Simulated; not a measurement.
**Molecular dynamics, with input and output: SnHOF2 (part 1 of 2)**

- system: SnHOF2, multiplicity 2
- method: UKS revPBE/def2-SVP

The geometry comes from this level: PBE0-D4/def2-TZVP.

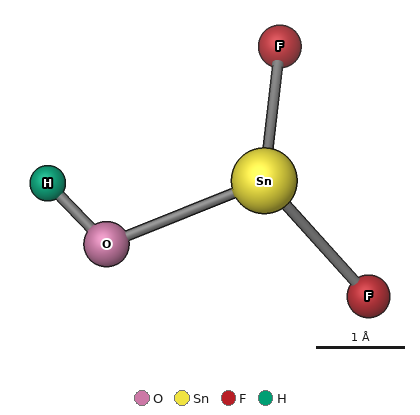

**Figure 1.** The structure as given in the input (ball-and-stick view, seen at a tilt). Sticks mark near contacts. Bond lengths as drawn: F–Sn 1.91 to 1.92 Å, H–O 0.96 Å and O–Sn 1.96 Å.

## Input
```yaml
crystal:
  periodic: [false, false, false]
  atoms:
    - {symbol: O, position_ang: [-0.436807, 1.249464, -0.323381]}
    - {symbol: Sn, position_ang: [-0.208083, -0.474924, 0.578339]}
    - {symbol: F, position_ang: [1.626600, -0.985737, 0.320322]}
    - {symbol: F, position_ang: [-1.230462, -1.712145, -0.460379]}
    - {symbol: H, position_ang: [0.298650, 1.849643, -0.156300]}
basis:
  gaussian: {orbitals: def2-SVP}
magnetization: {spin_polarized: true, initial_magnetization: 1}
hamiltonian: {xc: {name: revPBE}}
md: {timestep: 0.5 fs, n_steps: 50, ensemble: nve, temperature: 700, initial_velocities: maxwell_boltzmann, seed: 229}
```

Machine: 4 threads of Arm Neoverse V1, 23 GiB of memory available, shared host.

Launch command:
```bash
dft run in.yaml --threads 4 --pin off --events-out ev --progress --plain --max-ram 10444MiB
```

## Log
```
Functional definition: revPBE
  name "revPBE"
  cite "Zhang & Yang, Phys. Rev. Lett. 80, 890 (1998) doi:10.1103/PhysRevLett.80.890"
  cite "Perdew, Burke & Ernzerhof, Phys. Rev. Lett. 77, 3865 (1996) doi:10.1103/PhysRevLett.77.3865"
  parameter kappa = 1.245
  parameter beta = 0.06672455060314922
  exchange = pbe_x(kappa = kappa, mu = beta*pi^2/3)
  correlation = pbe_c(beta = beta)
788 factors; their error is unknown
mean field evaluation 1: about -13311.9450 eV, gradient 5.3e1 eV
mean field evaluation 2: about -13224.8247 eV, gradient 1.4e2 eV
mean field evaluation 4: about -13320.8797 eV, gradient 1.9e1 eV
mean field evaluation 8: about -13322.2109 eV, gradient 1.3e-1 eV
mean field evaluation 16: about -13322.1875 eV, gradient 1.8e-4 eV
mean field -13322.18747701 eV, -489.5813596772 hartree, gradient 3.7e-5 eV, S^2 0.751929; 0 other end points of the search recorded, 0 dependent functions left out
the calculation of the forces begins
reference -13322.18752126 eV, -489.5813613033 hartree; 25, 24 occupied and 48, 49 virtual orbitals, 788 factors
md step     0: t =     0.00 fs  T =   700.0 K  F+E_penalty+E_count = -13322.18747701 eV  E_kin = 0.271446 eV  conserved = -13321.91603101 eV  (28 SCF iters)
these checks for a lower state are left out or cut short: starts, cluster_reference, orbital_swaps, neighbouring_geometries, increment
788 factors; their error is unknown
mean field -13322.20258528 eV, -489.5819148957 hartree, gradient 5.8e-5 eV, S^2 0.751940; 0 other end points of the search recorded, 0 dependent functions left out
the calculation of the forces begins
reference -13322.20262953 eV, -489.5819165218 hartree; 25, 24 occupied and 48, 49 virtual orbitals, 788 factors
md step     1: t =     0.50 fs  T =   738.6 K  F+E_penalty+E_count = -13322.20258528 eV  E_kin = 0.286395 eV  conserved = -13321.91619017 eV  (27 SCF iters)
[... from here on the SCF iterations and repeated set-up lines of each step are left out, up to the last step ...]
md step     2: t =     1.00 fs  T =   769.6 K  F+E_penalty+E_count = -13322.21469770 eV  E_kin = 0.298425 eV  conserved = -13321.91627311 eV  (27 SCF iters)
md step     3: t =     1.50 fs  T =   790.0 K  F+E_penalty+E_count = -13322.22260501 eV  E_kin = 0.306350 eV  conserved = -13321.91625463 eV  (27 SCF iters)
md step     4: t =     2.00 fs  T =   800.7 K  F+E_penalty+E_count = -13322.22665311 eV  E_kin = 0.310493 eV  conserved = -13321.91615965 eV  (27 SCF iters)
md step     5: t =     2.50 fs  T =   805.5 K  F+E_penalty+E_count = -13322.22837683 eV  E_kin = 0.312339 eV  conserved = -13321.91603820 eV  (27 SCF iters)
md step     6: t =     3.00 fs  T =   809.2 K  F+E_penalty+E_count = -13322.22972938 eV  E_kin = 0.313790 eV  conserved = -13321.91593907 eV  (27 SCF iters)
md step     7: t =     3.50 fs  T =   816.0 K  F+E_penalty+E_count = -13322.23230551 eV  E_kin = 0.316410 eV  conserved = -13321.91589578 eV  (27 SCF iters)
md step     8: t =     4.00 fs  T =   827.5 K  F+E_penalty+E_count = -13322.23679976 eV  E_kin = 0.320879 eV  conserved = -13321.91592119 eV  (28 SCF iters)
md step     9: t =     4.50 fs  T =   842.7 K  F+E_penalty+E_count = -13322.24279538 eV  E_kin = 0.326788 eV  conserved = -13321.91600690 eV  (28 SCF iters)
md step    10: t =     5.00 fs  T =   858.1 K  F+E_penalty+E_count = -13322.24889833 eV  E_kin = 0.332773 eV  conserved = -13321.91612523 eV  (28 SCF iters)
md step    11: t =     5.50 fs  T =   868.9 K  F+E_penalty+E_count = -13322.25319186 eV  E_kin = 0.336959 eV  conserved = -13321.91623327 eV  (28 SCF iters)
md step    12: t =     6.00 fs  T =   870.7 K  F+E_penalty+E_count = -13322.25393483 eV  E_kin = 0.337653 eV  conserved = -13321.91628193 eV  (28 SCF iters)
md step    13: t =     6.50 fs  T =   861.5 K  F+E_penalty+E_count = -13322.25032685 eV  E_kin = 0.334089 eV  conserved = -13321.91623756 eV  (28 SCF iters)
md step    14: t =     7.00 fs  T =   843.0 K  F+E_penalty+E_count = -13322.24301711 eV  E_kin = 0.326912 eV  conserved = -13321.91610537 eV  (27 SCF iters)
md step    15: t =     7.50 fs  T =   820.2 K  F+E_penalty+E_count = -13322.23400295 eV  E_kin = 0.318063 eV  conserved = -13321.91594004 eV  (29 SCF iters)
md step    16: t =     8.00 fs  T =   799.3 K  F+E_penalty+E_count = -13322.22578366 eV  E_kin = 0.309960 eV  conserved = -13321.91582356 eV  (28 SCF iters)
md step    17: t =     8.50 fs  T =   784.7 K  F+E_penalty+E_count = -13322.22011923 eV  E_kin = 0.304304 eV  conserved = -13321.91581544 eV  (27 SCF iters)
md step    18: t =     9.00 fs  T =   776.8 K  F+E_penalty+E_count = -13322.21713697 eV  E_kin = 0.301226 eV  conserved = -13321.91591114 eV  (28 SCF iters)
md step    19: t =     9.50 fs  T =   771.9 K  F+E_penalty+E_count = -13322.21538908 eV  E_kin = 0.299342 eV  conserved = -13321.91604697 eV  (29 SCF iters)
md step    20: t =    10.00 fs  T =   765.0 K  F+E_penalty+E_count = -13322.21279674 eV  E_kin = 0.296651 eV  conserved = -13321.91614569 eV  (29 SCF iters)
md step    21: t =    10.50 fs  T =   752.1 K  F+E_penalty+E_count = -13322.20781865 eV  E_kin = 0.291656 eV  conserved = -13321.91616239 eV  (28 SCF iters)
md step    22: t =    11.00 fs  T =   732.5 K  F+E_penalty+E_count = -13322.20015797 eV  E_kin = 0.284059 eV  conserved = -13321.91609943 eV  (28 SCF iters)
md step    23: t =    11.50 fs  T =   708.6 K  F+E_penalty+E_count = -13322.19075916 eV  E_kin = 0.274767 eV  conserved = -13321.91599167 eV  (29 SCF iters)
md step    24: t =    12.00 fs  T =   684.4 K  F+E_penalty+E_count = -13322.18128461 eV  E_kin = 0.265400 eV  conserved = -13321.91588428 eV  (29 SCF iters)
md step    25: t =    12.50 fs  T =   664.3 K  F+E_penalty+E_count = -13322.17341402 eV  E_kin = 0.257600 eV  conserved = -13321.91581440 eV  (29 SCF iters)
md step    26: t =    13.00 fs  T =   651.0 K  F+E_penalty+E_count = -13322.16824676 eV  E_kin = 0.252443 eV  conserved = -13321.91580345 eV  (29 SCF iters)
md step    27: t =    13.50 fs  T =   644.9 K  F+E_penalty+E_count = -13322.16594984 eV  E_kin = 0.250095 eV  conserved = -13321.91585470 eV  (29 SCF iters)
md step    28: t =    14.00 fs  T =   644.1 K  F+E_penalty+E_count = -13322.16570262 eV  E_kin = 0.249750 eV  conserved = -13321.91595274 eV  (29 SCF iters)
md step    29: t =    14.50 fs  T =   644.4 K  F+E_penalty+E_count = -13322.16594643 eV  E_kin = 0.249881 eV  conserved = -13321.91606571 eV  (28 SCF iters)
md step    30: t =    15.00 fs  T =   641.5 K  F+E_penalty+E_count = -13322.16490528 eV  E_kin = 0.248756 eV  conserved = -13321.91614964 eV  (30 SCF iters)
md step    31: t =    15.50 fs  T =   632.1 K  F+E_penalty+E_count = -13322.16127567 eV  E_kin = 0.245113 eV  conserved = -13321.91616276 eV  (29 SCF iters)
md step    32: t =    16.00 fs  T =   615.7 K  F+E_penalty+E_count = -13322.15485315 eV  E_kin = 0.238763 eV  conserved = -13321.91608982 eV  (29 SCF iters)
md step    33: t =    16.50 fs  T =   595.2 K  F+E_penalty+E_count = -13322.14675010 eV  E_kin = 0.230791 eV  conserved = -13321.91595871 eV  (29 SCF iters)
md step    34: t =    17.00 fs  T =   575.3 K  F+E_penalty+E_count = -13322.13894367 eV  E_kin = 0.223105 eV  conserved = -13321.91583844 eV  (29 SCF iters)
md step    35: t =    17.50 fs  T =   560.7 K  F+E_penalty+E_count = -13322.13323123 eV  E_kin = 0.217430 eV  conserved = -13321.91580089 eV  (28 SCF iters)
md step    36: t =    18.00 fs  T =   552.6 K  F+E_penalty+E_count = -13322.13016095 eV  E_kin = 0.214289 eV  conserved = -13321.91587175 eV  (29 SCF iters)
md step    37: t =    18.50 fs  T =   548.4 K  F+E_penalty+E_count = -13322.12865704 eV  E_kin = 0.212646 eV  conserved = -13321.91601077 eV  (29 SCF iters)
md step    38: t =    19.00 fs  T =   542.8 K  F+E_penalty+E_count = -13322.12662273 eV  E_kin = 0.210483 eV  conserved = -13321.91614020 eV  (29 SCF iters)
md step    39: t =    19.50 fs  T =   531.0 K  F+E_penalty+E_count = -13322.12210328 eV  E_kin = 0.205907 eV  conserved = -13321.91619635 eV  (29 SCF iters)
md step    40: t =    20.00 fs  T =   510.9 K  F+E_penalty+E_count = -13322.11425967 eV  E_kin = 0.198099 eV  conserved = -13321.91616063 eV  (29 SCF iters)
md step    41: t =    20.50 fs  T =   483.8 K  F+E_penalty+E_count = -13322.10367005 eV  E_kin = 0.187612 eV  conserved = -13321.91605762 eV  (72 SCF iters)
md step    42: t =    21.00 fs  T =   454.0 K  F+E_penalty+E_count = -13322.09196639 eV  E_kin = 0.176033 eV  conserved = -13321.91593349 eV  (30 SCF iters)
md step    43: t =    21.50 fs  T =   426.2 K  F+E_penalty+E_count = -13322.08112231 eV  E_kin = 0.165289 eV  conserved = -13321.91583327 eV  (30 SCF iters)
md step    44: t =    22.00 fs  T =   404.7 K  F+E_penalty+E_count = -13322.07273464 eV  E_kin = 0.156946 eV  conserved = -13321.91578849 eV  (30 SCF iters)
md step    45: t =    22.50 fs  T =   391.2 K  F+E_penalty+E_count = -13322.06751333 eV  E_kin = 0.151702 eV  conserved = -13321.91581173 eV  (30 SCF iters)
md step    46: t =    23.00 fs  T =   384.7 K  F+E_penalty+E_count = -13322.06507635 eV  E_kin = 0.149181 eV  conserved = -13321.91589535 eV  (29 SCF iters)
md step    47: t =    23.50 fs  T =   381.8 K  F+E_penalty+E_count = -13322.06407736 eV  E_kin = 0.148065 eV  conserved = -13321.91601189 eV  (30 SCF iters)
md step    48: t =    24.00 fs  T =   377.9 K  F+E_penalty+E_count = -13322.06265716 eV  E_kin = 0.146540 eV  conserved = -13321.91611736 eV  (30 SCF iters)
md step    49: t =    24.50 fs  T =   368.7 K  F+E_penalty+E_count = -13322.05914977 eV  E_kin = 0.142988 eV  conserved = -13321.91616214 eV  (30 SCF iters)
these checks for a lower state are left out or cut short: starts, cluster_reference, orbital_swaps, neighbouring_geometries, increment
788 factors; their error is unknown
mean field -13322.05285368 eV, -489.5764123608 hartree, gradient 5.7e-5 eV, S^2 0.753409; 0 other end points of the search recorded, 0 dependent functions left out
the calculation of the forces begins
reference -13322.05289738 eV, -489.5764139668 hartree; 25, 24 occupied and 48, 49 virtual orbitals, 788 factors
788 factors; their error is unknown
mean field evaluation 320: about -13322.0780 eV, gradient 3.2e-2 eV
mean field evaluation 352: about -13321.4004 eV, gradient 2.6e0 eV
mean field -13322.05285368 eV, -489.5764123608 hartree, gradient 5.7e-5 eV, S^2 0.753409; 5 other end points of the search recorded, 0 dependent functions left out
the calculation of the forces begins
reference -13322.05289738 eV, -489.5764139668 hartree; 25, 24 occupied and 48, 49 virtual orbitals, 788 factors
md step    50: t =    25.00 fs  T =   352.6 K  F+E_penalty+E_count = -13322.05285368 eV  E_kin = 0.136741 eV  conserved = -13321.91611295 eV  (92 SCF iters)
```

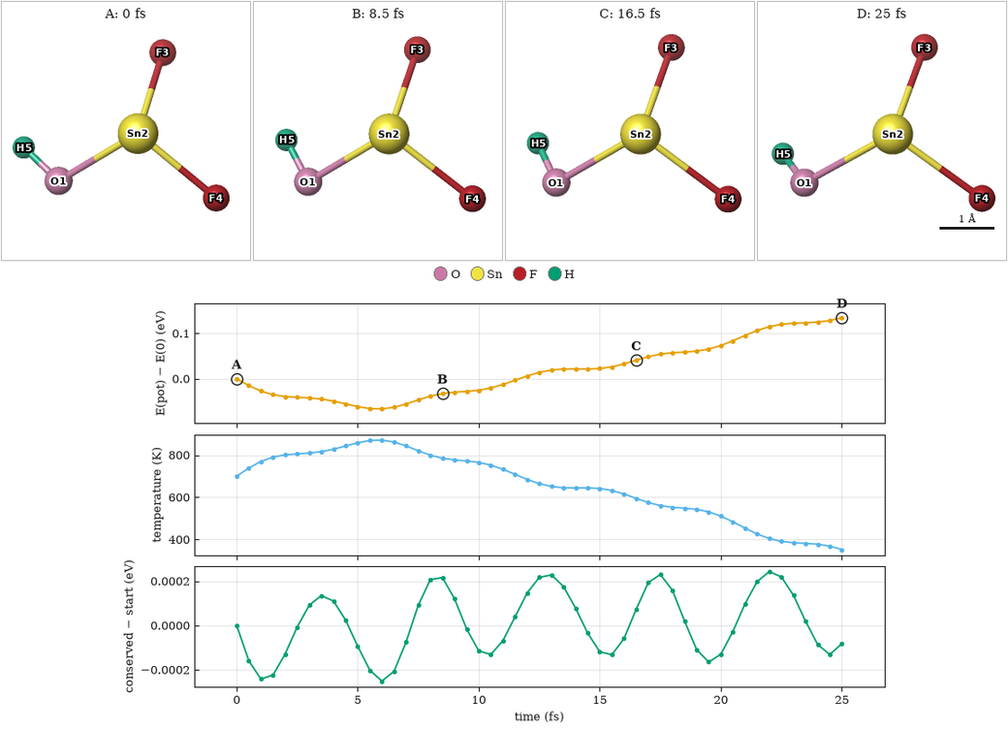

**Figure 2.** Frames of the molecular dynamics (ball-and-stick, seen at a tilt) above the curves, on which the letters mark them. The trajectory kept here has 51 frames over 25 fs. The temperature starts at 700 K, ranges from 353 to 871 K and averages 522 K over the second half. The potential energy ends 0.135 eV above its first value. The conserved quantity stays within 0.00049 eV. After an unweighted best fit of the last frame on the first, the root-mean-square displacement is 0.19 Å.

```
Total energy: -13322.05289738 eV, -489.5764139668 hartree
Atom 0 at    -0.446954     1.442745    -0.314934 Å, force    -0.470586    -0.831376     0.294643 eV/Å
Atom 1 at    -0.226446    -0.455086     0.596962 Å, force     0.986533    -0.842295    -1.487083 eV/Å
Atom 2 at     1.746761    -1.096915     0.281099 Å, force    -1.548185     0.625710     0.295146 eV/Å
Atom 3 at    -1.232584    -1.888569    -0.523378 Å, force     0.597704     1.116127     0.816009 eV/Å
Atom 4 at     0.397506     1.866231    -0.556908 Å, force     0.434534    -0.068166     0.081285 eV/Å
Dipole moment:    -0.018268     0.479457     0.428347 e Å
```

## Trajectory as extended XYZ (Å, eV, eV/Å), 51 frames, from step=0 to step=50
```
5
Properties=species:S:1:pos:R:3:forces:R:3 step=0 time_fs=0.0 energy=-13322.18748 temperature=700.0
O    -0.4368    1.2495   -0.3234   -0.7799   0.8088  -0.8515
Sn   -0.2081   -0.4749    0.5783   -0.3547   0.0456   1.7125
F     1.6266   -0.9857    0.3203    1.3465  -0.3810  -0.1946
F    -1.2305   -1.7121   -0.4604   -0.8007  -0.9486  -0.8207
H     0.2987    1.8496   -0.1563    0.5888   0.4753   0.1543
5
Properties=species:S:1:pos:R:3:forces:R:3 step=1 time_fs=0.5 energy=-13322.20259 temperature=738.6
O    -0.4382    1.2503   -0.3221   -0.4997   1.0492  -0.7858
Sn   -0.2085   -0.4739    0.5785   -0.3069  -0.1061   1.6455
F     1.6298   -0.9886    0.3194    1.2300  -0.3418  -0.1768
F    -1.2305   -1.7161   -0.4619   -0.7458  -0.8808  -0.7591
H     0.3153    1.8387   -0.1535    0.3223   0.2795   0.0762
5
Properties=species:S:1:pos:R:3:forces:R:3 step=2 time_fs=1.0 energy=-13322.21470 temperature=769.6
O    -0.4397    1.2513   -0.3209   -0.1704   1.3049  -0.7102
Sn   -0.2090   -0.4728    0.5788   -0.2596  -0.2565   1.5752
F     1.6332   -0.9914    0.3184    1.1122  -0.3019  -0.1588
F    -1.2306   -1.7201   -0.4636   -0.6895  -0.8110  -0.6961
H     0.3327    1.8285   -0.1506    0.0073   0.0644  -0.0102
5
Properties=species:S:1:pos:R:3:forces:R:3 step=3 time_fs=1.5 energy=-13322.22261 temperature=790.0
O    -0.4412    1.2524   -0.3199    0.1656   1.5399  -0.6332
Sn   -0.2095   -0.4717    0.5791   -0.2133  -0.4040   1.5014
F     1.6368   -0.9943    0.3173    0.9934  -0.2614  -0.1406
F    -1.2309   -1.7243   -0.4653   -0.6322  -0.7394  -0.6320
H     0.3501    1.8184   -0.1477   -0.3135  -0.1351  -0.0955
5
Properties=species:S:1:pos:R:3:forces:R:3 step=4 time_fs=2.0 energy=-13322.22665 temperature=800.7
O    -0.4427    1.2538   -0.3189    0.4724   1.7288  -0.5618
Sn   -0.2100   -0.4707    0.5794   -0.1687  -0.5473   1.4237
F     1.6404   -0.9972    0.3163    0.8744  -0.2205  -0.1224
F    -1.2312   -1.7285   -0.4671   -0.5741  -0.6663  -0.5671
H     0.3667    1.8080   -0.1450   -0.6040  -0.2946  -0.1725
5
Properties=species:S:1:pos:R:3:forces:R:3 step=5 time_fs=2.5 energy=-13322.22838 temperature=805.5
O    -0.4441    1.2555   -0.3180    0.7244   1.8568  -0.5004
Sn   -0.2104   -0.4697    0.5797   -0.1265  -0.6855   1.3423
F     1.6442   -1.0002    0.3153    0.7556  -0.1794  -0.1042
F    -1.2316   -1.7329   -0.4690   -0.5156  -0.5920  -0.5015
H     0.3820    1.7969   -0.1427   -0.8379  -0.3999  -0.2361
5
Properties=species:S:1:pos:R:3:forces:R:3 step=6 time_fs=3.0 energy=-13322.22973 temperature=809.2
O    -0.4454    1.2574   -0.3172    0.9050   1.9182  -0.4517
Sn   -0.2109   -0.4686    0.5800   -0.0871  -0.8177   1.2572
F     1.6481   -1.0032    0.3142    0.6375  -0.1382  -0.0862
F    -1.2320   -1.7373   -0.4710   -0.4570  -0.5169  -0.4357
H     0.3952    1.7848   -0.1410   -0.9984  -0.4455  -0.2836
5
Properties=species:S:1:pos:R:3:forces:R:3 step=7 time_fs=3.5 energy=-13322.23231 temperature=816.0
O    -0.4466    1.2597   -0.3165    1.0045   1.9133  -0.4168
Sn   -0.2114   -0.4676    0.5804   -0.0509  -0.9435   1.1688
F     1.6520   -1.0062    0.3131    0.5206  -0.0970  -0.0683
F    -1.2325   -1.7418   -0.4730   -0.3985  -0.4412  -0.3699
H     0.4060    1.7717   -0.1399   -1.0757  -0.4316  -0.3138
5
Properties=species:S:1:pos:R:3:forces:R:3 step=8 time_fs=4.0 energy=-13322.23680 temperature=827.5
O    -0.4476    1.2622   -0.3158    1.0181   1.8458  -0.3962
Sn   -0.2119   -0.4666    0.5808   -0.0181  -1.0627   1.0776
F     1.6561   -1.0092    0.3121    0.4054  -0.0560  -0.0508
F    -1.2331   -1.7463   -0.4750   -0.3404  -0.3653  -0.3043
H     0.4142    1.7575   -0.1397   -1.0650  -0.3617  -0.3263
5
Properties=species:S:1:pos:R:3:forces:R:3 step=9 time_fs=4.5 energy=-13322.24280 temperature=842.7
O    -0.4484    1.2650   -0.3152    0.9446   1.7221  -0.3896
Sn   -0.2124   -0.4657    0.5813    0.0114  -1.1752   0.9842
F     1.6601   -1.0122    0.3110    0.2923  -0.0154  -0.0336
F    -1.2337   -1.7509   -0.4771   -0.2830  -0.2895  -0.2393
H     0.4199    1.7425   -0.1401   -0.9652  -0.2419  -0.3216
5
Properties=species:S:1:pos:R:3:forces:R:3 step=10 time_fs=5.0 energy=-13322.24890 temperature=858.1
O    -0.4492    1.2680   -0.3146    0.7871   1.5510  -0.3961
Sn   -0.2129   -0.4647    0.5817    0.0376  -1.2809   0.8893
F     1.6642   -1.0153    0.3099    0.1816   0.0247  -0.0167
F    -1.2343   -1.7555   -0.4792   -0.2266  -0.2143  -0.1752
H     0.4233    1.7269   -0.1414   -0.7797  -0.0805  -0.3013
5
Properties=species:S:1:pos:R:3:forces:R:3 step=11 time_fs=5.5 energy=-13322.25319 temperature=868.9
O    -0.4498    1.2713   -0.3141    0.5551   1.3444  -0.4135
Sn   -0.2134   -0.4638    0.5822    0.0612  -1.3798   0.7937
F     1.6684   -1.0183    0.3088    0.0736   0.0641  -0.0003
F    -1.2350   -1.7601   -0.4814   -0.1714  -0.1399  -0.1121
H     0.4248    1.7111   -0.1434   -0.5186   0.1112  -0.2678
5
Properties=species:S:1:pos:R:3:forces:R:3 step=12 time_fs=6.0 energy=-13322.25394 temperature=870.7
O    -0.4503    1.2748   -0.3137    0.2675   1.1177  -0.4380
Sn   -0.2139   -0.4629    0.5827    0.0826  -1.4717   0.6982
F     1.6725   -1.0213    0.3077   -0.0313   0.1026   0.0157
F    -1.2357   -1.7648   -0.4835   -0.1175  -0.0668  -0.0505
H     0.4251    1.6955   -0.1460   -0.2013   0.3181  -0.2254
```

Run time: the run behind this (5 atoms in its input) took 44 s on 4 threads of Arm Neoverse V1. The machine was shared, and the program was a development build.
